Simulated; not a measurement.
# GaSe2: from a guess to a relaxed structure

Where does this trial cell of GaSe2 go when cell and atoms are let free?

Computed with an electronic-structure code (DFT PBE, scalar-relativistic, plane waves, PAW, unless a step's input says otherwise).

**1. Starting point**

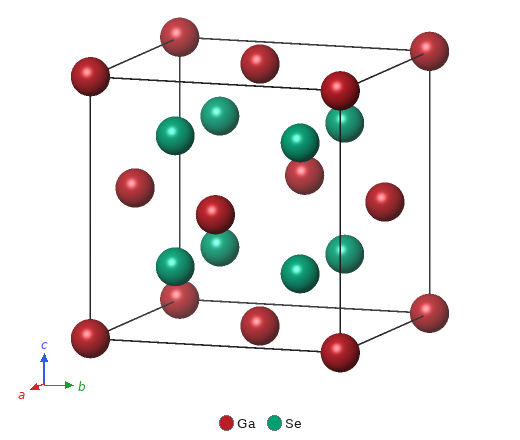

Start, viewed slightly off an axis; gallium red, selenium teal. Atoms on the faces are drawn again on the opposite ones. The cell drawn here is the conventional one.

Coordinates:

```xyz
3
Lattice="0.0000 3.6345 3.6345 3.6345 0.0000 3.6345 3.6345 3.6345 0.0000" Properties=species:S:1:pos:R:3 pbc="T T T"
Ga    0.0000    0.0000    0.0000
Se    5.4517    5.4517    5.4517
Se    1.8172    1.8172    1.8172
```

A structure generator made this guess: species swapped into a database cell of K2Te (Fm-3m, No. 225), with Se on the K sites and Ga on the Te sites. Its size is a rough estimate.

**2. Probe: one point on a coarse mesh**

input.yaml

```yaml
crystal:
  lattice:
    - [0.0, 3.63449392, 3.63449392]
    - [3.63449392, 0.0, 3.63449392]
    - [3.63449392, 3.63449392, 0.0]
  atoms:
    - { symbol: Ga, position: [0.0, 0.0, 0.0] }
    - { symbol: Se, position: [0.75, 0.75, 0.75] }
    - { symbol: Se, position: [0.25, 0.25, 0.25] }
basis:
  ecutwfc: 420
kpoints:
  mp_grid: { grid: [4, 4, 4] }
hamiltonian:
  xc: pbe
scf:
  occupations: { method: gaussian, width: 0.1 }
  lower_state_search: "off"
output:
  forces: true
  stress: true
  eigenvalues: true
```

The run is started by

```console
$ dft run input.yaml --threads 1 --pin off --max-ram 2560MiB --backend cpu --events-out ev --progress --plain --runs-dir out
```

The session goes on with these runs: a loose first relaxation; final relaxation.

What does the calculation give? Wanted: conventional cell; volume; energy over the elements; gap on the mesh.

**Answer**, as computed:

```
                              quantity                                                                      value
symmetry at the end (tolerance 0.05 Å)                                                space group Fm-3m (No. 225)
                     conventional cell  a = 6.500 Å, b = 6.500 Å, c = 6.500 Å, α = 90.00°, β = 90.00°, γ = 90.00°
                                volume                                                              22.88 Å³/atom
              energy over the elements                                                              +0.17 eV/atom
                       gap on the mesh                                                               none (metal)
```

What this shows: The space group Fm-3m (No. 225) is kept, and the volume per atom shrinks by 28.5 % from the first guess. The formation energy is positive, so the separate elements lie lower. No finished test with a distortion of lower symmetry is shown, so the end may be a saddle point. Spin polarisation is off in the runs that give these values; a magnetic solution could lie lower.

Wall time of the runs with 3 atoms in the input, where recorded: PBE single point, 5.9 s; PBE cell relaxation (2 runs), 42 to 60 s each. They ran on one thread of Intel Xeon at 2.5 GHz (Skylake/Cascade Lake). This isn't a like-for-like benchmark. The hosts were shared with other jobs. The program was a development build.
